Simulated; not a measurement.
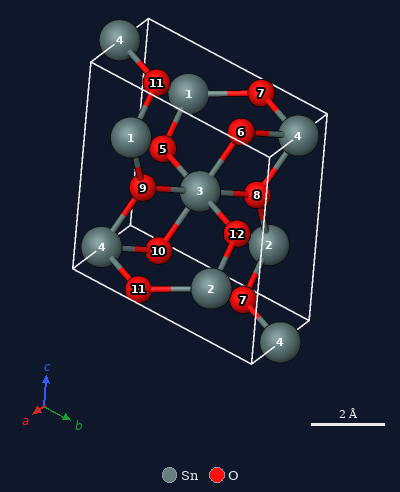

The structure (ball-and-stick view of the cell of the calculation, seen slightly off an axis; atoms are numbered from 1 in the order of the input). Near neighbours in the crystal (not all of them lie inside the picture): Sn has 6 O at 2.04 to 2.07 Å; O has 3 Sn at 2.04 to 2.07 Å.

# SnO2: single-point calculation

- system: SnO2 (12 atoms in the cell)
- method: DFT r2SCAN, scalar-relativistic, plane waves, PAW, no spin polarisation

The structure derives from a Materials Project entry. It belongs to a series of runs on one base structure; here: band edges sought over the zone. Figures and captions count atoms from 1; the log counts them from 0 in places.

## Input
```yaml
crystal:
  lattice:
    - [-3.1766990512, 3.3241048174, 3.3318716786]
    - [3.1766990512, -3.3241048174, 3.3318716786]
    - [3.2338943146, 3.3782462239, -3.3318716786]
  atoms:
    - { symbol: Sn, position: [0.9999933928, 0.2499933928, 0.75] }
    - { symbol: Sn, position: [6.6072e-06, 0.7500066072, 0.25] }
    - { symbol: Sn, position: [0.5, 0.5, 0.5] }
    - { symbol: Sn, position: [0.5, 0.0, 0.0] }
    - { symbol: O, position: [0.1940910866, 0.1940963833, 0.5000045949] }
    - { symbol: O, position: [0.6943036834, 0.7484966487, 0.9427865971] }
    - { symbol: O, position: [0.1940917884, 0.6940864917, 0.9999954051] }
    - { symbol: O, position: [0.3057100516, 0.7515170863, 0.5572134029] }
    - { symbol: O, position: [0.6942899484, 0.2484829137, 0.4427865971] }
    - { symbol: O, position: [0.3056963166, 0.2515033513, 0.0572134029] }
    - { symbol: O, position: [0.8059082116, 0.3059135083, 4.5949e-06] }
    - { symbol: O, position: [0.8059089134, 0.8059036167, 0.4999954051] }
basis:
  ecutwfc: 500
kpoints:
  mp_grid: { grid: [6, 6, 6] }
  band_path: { path: [VBM, CBM], npoints: 2 }
hamiltonian:
  xc: r2scan
scf:
  occupations: { method: gaussian, width: 0.02 }
output:
  forces: true
  stress: true
  eigenvalues: true
checkpoint:
  read: start.run
  write: ck
  compress: false
  write_wavefunctions: false
  write_every: 100000
```

Machine: 2 threads of Intel Xeon (Granite Rapids), 192 GiB of memory available, shared host.

Launch command:
```bash
dft run input.yaml --threads 2 --pin off --max-ram 5120MiB --backend cpu --events-out ev --progress --plain --runs-dir out
```

## What the program printed
```
Warning: the atoms were moved onto the symmetric positions of the space group found under crystal.symmetry.tolerance 1.0e-5 (fractional; no operation is sought that the atoms, as they stand in a round, miss by more than twice it, and no atom is moved by as much as it), and the run uses the moved positions. Before a round's move an operation carried an atom to 9.15e-5 Å from where it should land, the largest such distance. Atom 5 (counting from 0) moved farthest, by 4.58e-5 Å; the longest move in fractions of the cell, of whichever atom, is 0.97 of the tolerance, in 1 round. To run the atoms as typed, lower crystal.symmetry.tolerance until the operations that they miss are no longer found, or set crystal.symmetry.detect: false (a key that needs symmetry detection or time reversal refuses this as the deck is read). The positions used, in the order of the run's atom list: position: [1.0, 0.25, 0.75]; position: [2.947674656444965e-19, 0.75, 0.25]; position: [0.5, 0.5, 0.5]; position: [0.5, 0.0, 0.0]; position: [0.1940914375, 0.1940914375, 0.5]; position: [0.6942968159, 0.7484897812, 0.9427865971]; position: [0.1940914375, 0.6940914375, 1.0]; position: [0.30570318409999997, 0.7515102188, 0.5572134029]; position: [0.6942968159, 0.2484897812, 0.4427865971]; position: [0.30570318409999997, 0.2515102188, 0.0572134029]; position: [0.8059085625, 0.30590856250000004, -3.1640068711737135e-17]; position: [0.8059085625, 0.8059085625, 0.5];
Warning: checkpoint.read: the run can stay near the saved state's solution: 10 site(s) moved relative to the saved geometry (max |Δs| = 6.868e-6 fractional); the SCF starts from the saved state under `checkpoint.density_extrapolation: transplant`, in force with no word given. A run without `checkpoint.read` takes nothing of the state. A lower free energy from it at the same positions (and U, V and field ramp, if any) shows a solution that this start missed, and an equal or higher one rules none out (checkpoint.read, Limitations, in the input reference)
Engine: dft, x86_64-unknown-linux-gnu
Pseudopotentials: kind: paw
Pseudopotential: Sn, paw, valence charge 14, recommended cutoff 500 eV (meta_gga), Sn.paw
Pseudopotential: O, paw, valence charge 6, recommended cutoff 500 eV (meta_gga), O.paw
Functional definition: r2SCAN
  parameter k0 = 0.174
  parameter k1 = 0.065
  parameter a1 = 4.9479
  exchange = r2scan_x(k0 = k0, k1 = k1, a1 = a1)
  correlation = r2scan_c
Crystal: 12 atoms, lattice volume = 143.147 Å³
Basis set: ecut = 500 eV, 3645 PW (Γ), exchange–correlation on 180×180×180 points (64 copies of the dense FFT grid, shifted against one another)
Bands: 64, of which v1, the nominal top of the filled ones, is band 52 counted from 1 (51 counted from 0)
Symmetry: 8 space group operations
Space group: C2/m (ITA 12), of the structure as read, at distance tolerance 5.2e-5 Å
k-points: 68 of 216
Non-local potential: Sn, projectors of the file, l = 0: 2, l = 1: 2, l = 2: 2, l = 3: 2
Non-local potential: O, projectors of the file, l = 0: 2, l = 1: 2, l = 2: 1
PAW form: soft (Blöchl's): semilocal exchange-correlation on the pseudo side does not see the compensation charge
PAW frozen core: Sn, regenerated for the run's functional (the file was generated under x = pbe(κ = 0.804, μ = 0.2195149727645171), c = pbe(β = 0.06672455060314922))
PAW frozen core: O, regenerated for the run's functional (the file was generated under x = pbe(κ = 0.804, μ = 0.2195149727645171), c = pbe(β = 0.06672455060314922))
PAW one-centre angular grid: Sn, 590 points (default); XC on 249 of its mesh's 2787 points in the sphere
PAW one-centre angular grid: O, 302 points (default); XC on 160 Gauss nodes
Initial density: read from a saved state, or passed on in memory by an earlier SCF of this step, an earlier step, the calling program or the single point that the run made first, carried with its atoms to this geometry
Initial wavefunctions: pseudopotential atomic-orbital guess
Functional: x = r2scan, c = r2scan; τ floored in thin density (d = 2e-4 eV/Å³)
iter 1 solved again at ethr=1.05e-7 eV; its pass at ethr=3.10e-3 eV (dr2=1.09e-4 eV) is discarded
SCF iter   1: F=—  HF=-28704.821213 eV  |F-HF|=—  |Δ(HF+E_count)|=         —  Δρ=1.64e-6  dr2=2.89e-9  dr2_τ=5.58e-7  ethr=1.05e-7  ⟨swp⟩=4.0  Hψ=30868  notcnv=0
eigensolver tolerance schedule: the retry pair's looser diagonalisation over-reported the residual by 37712.33 of it (diagonalisation noise at an unbounded share of the residual, at the tolerance the schedule requests for it); recorded, not acted on — ethr = c·dr2/N_el stays at c = 1.0e-1
preconditioner: auto → Resta (q_TF=auto, 2.587 Å⁻¹)  ε∞=3.3  [insulator: Δε(μ)=1.894 eV  Ē_g=20.878 eV  σ=0.020 eV  W_gap=1.00  n_scr=42 (ndim 8)  ℏωp=31.7 eV  f_vac=0.025  D(μ)=0.00/eV (n_scr^D=0)  ε∞_Penn≈3.3]
SCF iter   2: F=—  HF=-28704.821302 eV  |F-HF|=—  |Δ(HF+E_count)|=   8.93e-5  Δρ=1.62e-6  dr2=2.69e-9  dr2_τ=6.38e-10  ethr=2.78e-12  ⟨swp⟩=4.9  Hψ=20982  notcnv=0
SCF iter   3: F=-28704.821302 eV  HF=-28704.821302 eV  |F-HF|=5.49e-10  |Δ(HF+E_count)|=  5.93e-10  Δρ=7.97e-7  dr2=6.65e-10  dr2_τ=8.49e-11  ethr=2.59e-12  ⟨swp⟩=1.1  Hψ=10759  notcnv=0
SCF 1 converged in 3 iterations: F = -28704.821302 eV  dr2 = 6.65e-10
  greatest PAW one-centre occupation: 0.996 electrons in one spin orbital (limit 2), on the Sn atom at site 3 (counted from 0), in its partial waves of l = 2
NSCF: frozen V_eff on 68 k-points
NSCF: frozen V_eff on 68 k-points
NSCF: frozen V_eff on 12 k-points
NSCF: frozen V_eff on 8 k-points
NSCF: frozen V_eff on 5 k-points
NSCF: frozen V_eff on 5 k-points
NSCF: frozen V_eff on 5 k-points
NSCF: frozen V_eff on 5 k-points
NSCF: frozen V_eff on 3 k-points
SCF converged after 3 iterations
Free energy (F): -28704.821302 eV
Harris-Foulkes:  -28704.821302 eV  (|F-HF|=5.49e-10)
Internal energy: -28704.821302 eV  (E = F + TS)
E sigma→0 (E₀):  -28704.821302 eV
Fermi energy:    10.028323 eV
--- Per-component energies (eV) ---
  E_band       = -308.990857
  E_kinetic    = 2174.871519
  E_local      = -5706.079282  (includes V_loc(G=0)·N_el)
  E_nonlocal   = 263.563907
  E_hartree    = 2981.343025
  E_xc         = -2072.500556
  E_vxc        = -1246.491853  (∫ρ·V_xc dr)
  E_paw        = -17973.455514  (= ΣΔE_a)
  E_vpaw       = -1836.103230  (= ΣTr[D̂ρ^β])
  E_aug_tail   = 0.007878  (compensation charges beyond the density's cutoff)
  E_vtau       = 78.555206  (kinetic-family band-sum trace: ∫τ·v_τ [+ j·A + Jᵃ·Aᵃ] dr)
  E_ewald      = -8375.258031
  E_core_change = 2.685752  (= ΣΔE_core)
  E_smearing   = -0.000000  (= −TS)
  E_closure    = 0.000000  (closes the sum)
  Σ components = -28704.821302   (vs F -28704.821302, Δ=0.00e0)
--- Forces (eV/Å), atoms counted from 1 ---
  atom   1  Sn     0.00000000     0.00000000     0.00000000
  atom   2  Sn     0.00000000     0.00000000     0.00000000
  atom   3  Sn     0.00000000     0.00000000     0.00000000
  atom   4  Sn     0.00000000     0.00000000    -0.00000000
  atom   5  O     -0.00000000     0.00000000    -0.00037002
  atom   6  O      0.00010212    -0.00000908     0.00000000
  atom   7  O     -0.00000000     0.00000000    -0.00037002
  atom   8  O     -0.00010212     0.00000908    -0.00000000
  atom   9  O      0.00010212    -0.00000908     0.00000000
  atom  10  O     -0.00010212     0.00000908    -0.00000000
  atom  11  O      0.00000000    -0.00000000     0.00037002
  atom  12  O      0.00000000    -0.00000000     0.00037002
  max |Σ_I F_I| component: 3.47e-18 eV/Å
--- Stress (GPa, compression-positive) ---
        1.664500      -1.740613       0.000000
       -1.740613       1.816090      -0.000000
        0.000000      -0.000000       4.256975
  P = ⅓ Tr σ = 2.5792 GPa (25.792 kbar)
--- Band table (eV; the first three rows and the last of 68) ---
  k-point 0: bands = ["-12.7010", "-12.4236", "-12.3721", "-11.9209", "-11.8959", "-11.7682", "-11.4702", "-11.4682", "-11.4444", "-11.4185", "-11.3238", "-11.3155", "-11.2961", "-11.2634", "-11.2391", "-11.2314", "-11.2262", "-11.2068", "-11.2046", "-11.1872", "-10.6481", "-9.0067", "-8.9340", "-8.7916", "-8.7429", "-7.4611", "-7.4236", "-6.9140", "1.0028", "1.1534", "1.1759", "4.0455", "4.0806", "5.0314", "5.0547", "5.1088", "5.9102", "6.5490", "6.5780", "6.7788", "6.8006", "7.1047", "7.2391", "7.8337", "7.8907", "8.1070", "8.1236", "8.2277", "8.2630", "8.2985", "8.3306", "9.0816", "10.9751", "14.7168", "14.7487", "15.9468", "16.1240", "16.1523", "18.7777", "18.8303", "20.3107", "20.5583", "21.0038", "21.0229"]
  k-point 1: bands = ["-12.6469", "-12.4047", "-12.3760", "-11.9518", "-11.8042", "-11.7434", "-11.5730", "-11.5590", "-11.4545", "-11.4073", "-11.3179", "-11.3115", "-11.2920", "-11.2630", "-11.2487", "-11.2404", "-11.2340", "-11.2249", "-11.2178", "-11.1973", "-10.5804", "-8.9355", "-8.8793", "-8.8015", "-8.7707", "-7.5553", "-7.3933", "-6.9992", "1.0931", "1.3463", "1.4238", "4.2412", "4.2759", "4.7561", "5.1185", "5.2627", "5.5790", "6.0244", "6.4194", "6.4588", "6.7173", "7.2899", "7.5149", "7.5451", "7.6858", "8.0010", "8.0926", "8.1798", "8.2347", "8.2794", "8.3555", "8.9777", "11.7155", "14.8959", "14.9593", "15.9919", "16.5335", "16.5388", "18.6940", "19.0311", "19.9047", "20.6556", "20.8872", "21.2082"]
  k-point 2: bands = ["-12.5099", "-12.4095", "-12.2382", "-12.0386", "-11.8977", "-11.7780", "-11.6561", "-11.6247", "-11.4195", "-11.3824", "-11.3173", "-11.3032", "-11.2999", "-11.2835", "-11.2641", "-11.2615", "-11.2414", "-11.2413", "-11.2374", "-11.2169", "-10.3474", "-9.3938", "-8.6953", "-8.5934", "-8.5633", "-7.8136", "-7.3388", "-7.1780", "1.3800", "1.7041", "2.1370", "4.0492", "4.6145", "4.7865", "4.8379", "5.2890", "5.3262", "5.6029", "6.0842", "6.1304", "6.5344", "6.8329", "7.0629", "7.5886", "7.6722", "7.9143", "7.9954", "8.1301", "8.2217", "8.3313", "8.4183", "8.7843", "13.1013", "15.0000", "15.5486", "16.1452", "17.4385", "17.5302", "18.5802", "19.2689", "19.4602", "19.7527", "20.7435", "21.1258"]
  k-point 67: bands = ["-12.4422", "-12.4067", "-12.3873", "-12.3549", "-11.9043", "-11.8783", "-11.4707", "-11.4611", "-11.4402", "-11.4364", "-11.3129", "-11.2935", "-11.2813", "-11.2700", "-11.2575", "-11.2454", "-11.2335", "-11.2116", "-11.2049", "-11.1864", "-9.1239", "-9.0573", "-8.9630", "-8.9233", "-8.7557", "-8.7182", "-7.3864", "-7.3459", "1.9841", "1.9842", "3.6239", "3.6993", "4.8540", "4.9289", "5.2191", "5.2240", "5.3638", "5.3955", "6.0172", "6.1184", "6.4798", "6.5156", "7.0915", "7.1020", "7.3630", "7.3993", "7.7531", "7.7616", "7.8050", "7.8466", "8.1348", "8.2007", "14.6170", "14.6563", "16.0783", "16.0895", "17.3492", "17.3507", "19.7135", "19.7234", "20.5991", "20.6532", "21.1194", "21.1561"]
```

## Key numbers

```csv
quantity,value
outcome,converged
space group (tolerance 0.01 Å),C2/m (12)
electrons treated,104
free energy,−28704.8213 eV
Fermi energy,10.028 eV
gap on the k-point mesh,1.89 eV
gap on the band path,1.89 eV
pressure,2.58 GPa
largest force (length of the vector),under 0.001 eV/Å
wall time,32 s (CPU time 62 s)
peak memory,1.1 GiB
```

The program warns: the structure was made exactly symmetric.
